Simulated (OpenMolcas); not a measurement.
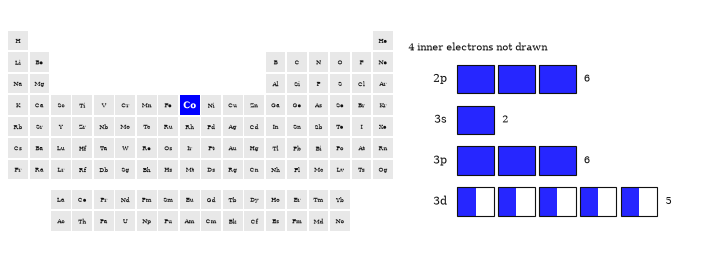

**Figure 1.** Left, the place of cobalt in the periodic table; right, the outer shells of the leading configuration of the lowest level: a box for each of the 2l + 1 orbitals, shaded by the share of the shell that is filled, with the electron count at the right.

## Co⁴⁺: multiconfigurational calculation (part 1 of 2)

Co⁴⁺, among 2 point charges of −0.98 e at 1.66 Å, linear (D∞h), whose field is part of the energies. Computed at this level: state-averaged CASSCF, active space 5 electrons in the shell 3d, basis ANO-RCC-VDZP, DKH2 scalar Hamiltonian, spin-orbit coupling by RASSI with atomic mean-field integrals (OpenMolcas).

Input:
```
&GATEWAY
Coord
1

Co 0.0 0.0 0.0
Basis=ANO-RCC-VDZP
Group=XYZ
NoMove
AngMom=0.0 0.0 0.0
AMFI
XField
1 Angstrom 0
0.000000 0.000000 1.660000 -0.980000
&SEWARD
&RASSCF
FileOrb=start.orb
Symmetry=1
Spin=6
nActEl=5 0 0
Inactive=3 6
Ras2=5 0
CIRoot=1 1 1
SDav=1
CIMx=300
Iter=120 100
PrWF=0.3
OrbListing=Nothing
MaxOrb=0
>>> COPY $Project.JobIph JOB001
&RASSCF
FileOrb=start.orb
Symmetry=1
Spin=4
nActEl=5 0 0
Inactive=3 6
Ras2=5 0
CIRoot=24 24 1
SDav=24
CIMx=300
Iter=120 100
PrWF=0.3
OrbListing=Nothing
MaxOrb=0
>>> COPY $Project.JobIph JOB002
&RASSCF
FileOrb=start.orb
Symmetry=1
Spin=2
nActEl=5 0 0
Inactive=3 6
Ras2=5 0
CIRoot=75 75 1
SDav=75
CIMx=300
Iter=120 100
PrWF=0.3
OrbListing=Nothing
MaxOrb=0
>>> COPY $Project.JobIph JOB003
&RASSI
NrOfJobIphs=3 1 24 75
1
1 2 3 4 5 6 7 8 9 10 11 12 13 14 15 16 17 18 19 20 21 22 23 24
1 2 3 4 5 6 7 8 9 10 11 12 13 14 15 16 17 18 19 20 21 22 23 24 25 26 27
28 29 30 31 32 33 34 35 36 37 38 39 40 41 42 43 44 45 46 47 48 49 50 51
52 53 54 55 56 57 58 59 60 61 62 63 64 65 66 67 68 69 70 71 72 73 74 75
IphNames
JOB001
JOB002
JOB003
EJob
SpinOrbit
DIPRint=1.0
SOCoupling=1000.0
Subsets=2
Property=9
'ANGMOM' 1 'ANGMOM' 2 'ANGMOM' 3 'MLTPL  1' 1 'MLTPL  1' 2 'MLTPL  1' 3
'AMFI' 1 'AMFI' 2 'AMFI' 3
SOProperty=3
'ANGMOM' 1 'ANGMOM' 2 'ANGMOM' 3
```

The file start.orb holds starting orbitals from an earlier step. A driver script formed the levels outside the program, from RASSI's spin-orbit matrix and the active-space energies, averaged over the components of each term or state.

Hardware: 1 CPU thread, shared host.

Command:
```bash
OMP_NUM_THREADS=1 MOLCAS_MEM=1689 MOLCAS_PROJECT=a pymolcas a.inp > a.log  # once for each step of the input, in one work folder
```

The program's output (extracts):
```
--- SEWARD ---
Basis set label: CO.ANO-RCC...5S4P2D1F.

      Electronic valence basis set:
      ------------------
      Associated Effective Charge  27.000000 au
      Associated Actual Charge     27.000000 au
      Nuclear Model: Point charge

      Shell  nPrim  nBasis  Cartesian Spherical Contaminant
         s      21       5        X
         p      15       4        X
         d      10       2                 X
         f       6       1                 X
                  Relativistic Douglas-Kroll-Hess integrals:
                    - DKH order of Hamiltonian: 2
                    - DKH order of Properties : 0
                  Atomic mean-field integrals
--- RASSCF ---
Wave function specifications:
      -----------------------------

      Number of closed shell electrons          18
      Number of electrons in active shells       5
      Max number of holes in RAS1 space          0
      Max nr of electrons in RAS3 space          0
      Number of inactive orbitals                9
      Number of active orbitals                  5
      Number of secondary orbitals              20
      Spin quantum number                      2.5
      State symmetry                             1
Orbital specifications:
      -----------------------

      Symmetry species                           1   2
                                                ag  au
      Frozen orbitals                            0   0
      Inactive orbitals                          3   6
      Active orbitals                            5   0
      RAS1 orbitals                              0   0
      RAS2 orbitals                              5   0
      RAS3 orbitals                              0   0
      Secondary orbitals                         7  13
      Deleted orbitals                           0   0
      Number of basis functions                 15  19
      Number of CSFs                             1
      Number of root(s) required                 1
      Iter CI   SX   CI       RASSCF       Energy    max ROT     max BLB   max BLB  Level Ln srch  Step   QN
          iter iter root      energy       change     param      element    value   shift minimum  type update
 Nr of preliminary CI iterations:   1
      Total energies have been shifted. Add                -1000.00 au
        1   1    7    1  -389.76667823    0.00E+00  -2.27E-01*   6  12 2 -7.44E-01*  0.00   0.00    SX    NO
        2   1    6    1  -390.50578143   -7.39E-01*  2.77E-02    4  10 2  3.24E-01*  0.00   0.00    SX    NO
        3   1    6    1  -390.53081982   -2.50E-02*  2.44E-02    6  12 2 -5.68E-02*  0.00   0.00    SX    NO
        4   1    6    1  -390.53408858   -3.27E-03* -1.13E-02    4  10 2  3.98E-02*  0.00   0.00    SX    NO
        5   1    6    1  -390.53487968   -7.91E-04*  3.92E-03    6  12 2 -1.93E-02*  0.00   0.66    QN   YES
        6   1    5    1  -390.53518149   -3.02E-04* -1.17E-04    6  12 2 -3.09E-04*  0.00   1.02    QN   YES
        7   1    4    1  -390.53518167   -1.88E-07* -5.96E-06    5  11 2  2.05E-05   0.00   1.00    QN   YES
        8   1    3    1  -390.53518167   -2.22E-10  -1.70E-06    6  10 1  2.73E-06   0.00   1.00    QN   YES
      Convergence after  8 iterations
        9   1    3    1  -390.53518167   -7.28E-12  -1.70E-06    6  10 1 -5.22E-07   0.00   1.00    QN   YES
      Natural orbitals and occupation numbers for root  1
      sym 1:   1.000000   1.000000   1.000000   1.000000   1.000000
::    RASSCF root number  1 Total energy:  -1390.53518167
--- RASSCF ---
Wave function specifications:
      -----------------------------

      Number of closed shell electrons          18
      Number of electrons in active shells       5
      Max number of holes in RAS1 space          0
      Max nr of electrons in RAS3 space          0
      Number of inactive orbitals                9
      Number of active orbitals                  5
      Number of secondary orbitals              20
      Spin quantum number                      1.5
      State symmetry                             1
Orbital specifications:
      -----------------------

      Symmetry species                           1   2
                                                ag  au
      Frozen orbitals                            0   0
      Inactive orbitals                          3   6
      Active orbitals                            5   0
      RAS1 orbitals                              0   0
      RAS2 orbitals                              5   0
      RAS3 orbitals                              0   0
      Secondary orbitals                         7  13
      Deleted orbitals                           0   0
      Number of basis functions                 15  19
      Number of CSFs                            24
      Number of root(s) required                24
      Iter CI   SX   CI       RASSCF       Energy    max ROT     max BLB   max BLB  Level Ln srch  Step   QN
          iter iter root      energy       change     param      element    value   shift minimum  type update
 Nr of preliminary CI iterations:   1
      Total energies have been shifted. Add                -1000.00 au
        1   1    5    0  -390.29037176    0.00E+00   1.37E-02    7  14 1 -2.54E-02*  0.00   0.00    SX    NO
        2   1    6    0  -390.29148367   -1.11E-03*  4.82E-03    6  12 2 -2.03E-02*  0.00   0.00    SX    NO
        3   1    5    0  -390.29165075   -1.67E-04* -2.74E-03    6  12 2  8.43E-03*  0.00   0.00    SX    NO
        4   1    5    0  -390.29169360   -4.29E-05*  1.40E-03    6  12 2 -4.58E-03*  0.00   0.00    SX    NO
        5   1    5    0  -390.29170516   -1.16E-05* -4.77E-04    6  12 2  2.36E-03*  0.00   0.66    QN   YES
        6   1    3    0  -390.29170939   -4.23E-06*  8.03E-07    6  12 2  3.07E-06   0.00   1.00    QN   YES
        7   1    2    0  -390.29170939   -1.00E-11  -4.67E-08    5   7 2  9.70E-08   0.00   1.00    QN   YES
      Convergence after  7 iterations
        8   1    2    0  -390.29170939    4.55E-13  -4.67E-08    6  10 1 -1.91E-08   0.00   1.00    QN   YES
      Natural orbitals and occupation numbers for root  1
      sym 1:   1.276194   1.000000   0.723806   1.000000   1.000000
      Natural orbitals and occupation numbers for root  2
      sym 1:   1.000000   1.000000   0.723806   1.000000   1.276194
      Natural orbitals and occupation numbers for root  3
      sym 1:   1.165226   0.834774   0.834774   1.000000   1.165226
::    RASSCF root number  1 Total energy:  -1390.34728111
::    RASSCF root number  2 Total energy:  -1390.34728111
::    RASSCF root number  3 Total energy:  -1390.34720782
::    RASSCF root number  4 Total energy:  -1390.34720782
::    RASSCF root number  5 Total energy:  -1390.34444157
::    RASSCF root number  6 Total energy:  -1390.34444157
::    RASSCF root number  7 Total energy:  -1390.34435019
::    RASSCF root number  8 Total energy:  -1390.34435019
::    RASSCF root number  9 Total energy:  -1390.34182213
::    RASSCF root number 10 Total energy:  -1390.32405500
::    RASSCF root number 11 Total energy:  -1390.32405500
::    RASSCF root number 12 Total energy:  -1390.31436843
::    RASSCF root number 13 Total energy:  -1390.30208795
::    RASSCF root number 14 Total energy:  -1390.30208795
::    RASSCF root number 15 Total energy:  -1390.29820862
::    RASSCF root number 16 Total energy:  -1390.28695096
::    RASSCF root number 17 Total energy:  -1390.28695096
::    RASSCF root number 18 Total energy:  -1390.21323729
::    RASSCF root number 19 Total energy:  -1390.21039375
::    RASSCF root number 20 Total energy:  -1390.21039375
::    RASSCF root number 21 Total energy:  -1390.20947725
::    RASSCF root number 22 Total energy:  -1390.20947725
::    RASSCF root number 23 Total energy:  -1390.20044890
::    RASSCF root number 24 Total energy:  -1390.20044890
--- RASSCF ---
Wave function specifications:
      -----------------------------

      Number of closed shell electrons          18
      Number of electrons in active shells       5
      Max number of holes in RAS1 space          0
      Max nr of electrons in RAS3 space          0
      Number of inactive orbitals                9
      Number of active orbitals                  5
      Number of secondary orbitals              20
      Spin quantum number                      0.5
      State symmetry                             1
Orbital specifications:
      -----------------------

      Symmetry species                           1   2
                                                ag  au
      Frozen orbitals                            0   0
      Inactive orbitals                          3   6
      Active orbitals                            5   0
      RAS1 orbitals                              0   0
      RAS2 orbitals                              5   0
      RAS3 orbitals                              0   0
      Secondary orbitals                         7  13
      Deleted orbitals                           0   0
      Number of basis functions                 15  19
      Number of CSFs                            75
      Number of root(s) required                75
      Iter CI   SX   CI       RASSCF       Energy    max ROT     max BLB   max BLB  Level Ln srch  Step   QN
          iter iter root      energy       change     param      element    value   shift minimum  type update
 Nr of preliminary CI iterations:   1
      Total energies have been shifted. Add                -1000.00 au
        1   1    5    0  -390.14643470    0.00E+00   8.19E-03    4  11 1 -1.51E-02*  0.00   0.00    SX    NO
        2   1    5    0  -390.14684370   -4.09E-04* -2.89E-03    6  12 2 -1.23E-02*  0.00   0.00    SX    NO
        3   1    5    0  -390.14690423   -6.05E-05* -1.65E-03    6  12 2  5.07E-03*  0.00   0.00    SX    NO
        4   1    5    0  -390.14691972   -1.55E-05* -8.34E-04    6  12 2 -2.77E-03*  0.00   0.00    SX    NO
        5   1    5    0  -390.14692387   -4.15E-06*  2.85E-04    6  12 2  1.42E-03*  0.00   0.66    QN   YES
        6   1    2    0  -390.14692538   -1.51E-06*  3.74E-07    4  11 1 -9.49E-07   0.00   1.00    QN   YES
        7   1    2    0  -390.14692538   -1.82E-12   4.68E-08    4  11 2 -1.09E-07   0.00   1.04    QN   YES
      Convergence after  7 iterations
        8   1    2    0  -390.14692538   -1.14E-12   4.68E-08    6  10 1 -1.03E-08   0.00   1.04    QN   YES
      Natural orbitals and occupation numbers for root  1
      sym 1:   1.203399   0.593203   1.203399   1.000000   1.000000
      Natural orbitals and occupation numbers for root  2
      sym 1:   1.203399   0.593203   1.203399   1.000000   1.000000
      Natural orbitals and occupation numbers for root  3
      sym 1:   1.096353   0.919463   0.943916   1.096353   0.943916
::    RASSCF root number  1 Total energy:  -1390.26446299
::    RASSCF root number  2 Total energy:  -1390.26446299
::    RASSCF root number  3 Total energy:  -1390.26389542
::    RASSCF root number  4 Total energy:  -1390.26382974
::    RASSCF root number  5 Total energy:  -1390.26382974
::    RASSCF root number  6 Total energy:  -1390.26372033
::    RASSCF root number  7 Total energy:  -1390.26372033
::    RASSCF root number  8 Total energy:  -1390.26358802
::    RASSCF root number  9 Total energy:  -1390.26358802
::    RASSCF root number 10 Total energy:  -1390.26328276
::    RASSCF root number 11 Total energy:  -1390.26328276
::    RASSCF root number 12 Total energy:  -1390.26180604
::    RASSCF root number 13 Total energy:  -1390.26180604
::    RASSCF root number 14 Total energy:  -1390.23226796
::    RASSCF root number 15 Total energy:  -1390.23226796
::    RASSCF root number 16 Total energy:  -1390.22986973
::    RASSCF root number 17 Total energy:  -1390.22986973
::    RASSCF root number 18 Total energy:  -1390.22546594
::    RASSCF root number 19 Total energy:  -1390.22476989
::    RASSCF root number 20 Total energy:  -1390.22476989
::    RASSCF root number 21 Total energy:  -1390.22390849
::    RASSCF root number 22 Total energy:  -1390.21605298
::    RASSCF root number 23 Total energy:  -1390.21605298
::    RASSCF root number 24 Total energy:  -1390.21596983
::    RASSCF root number 25 Total energy:  -1390.21596983
::    RASSCF root number 26 Total energy:  -1390.21406204
::    RASSCF root number 27 Total energy:  -1390.21406204
::    RASSCF root number 28 Total energy:  -1390.21373862
::    RASSCF root number 29 Total energy:  -1390.21373862
::    RASSCF root number 30 Total energy:  -1390.21161861
```

(Continued in part 2.) Outcome of the run: converged.

Time and hardware: the OpenMolcas run behind this took 22 s (wall time) on one thread (processor not recorded).
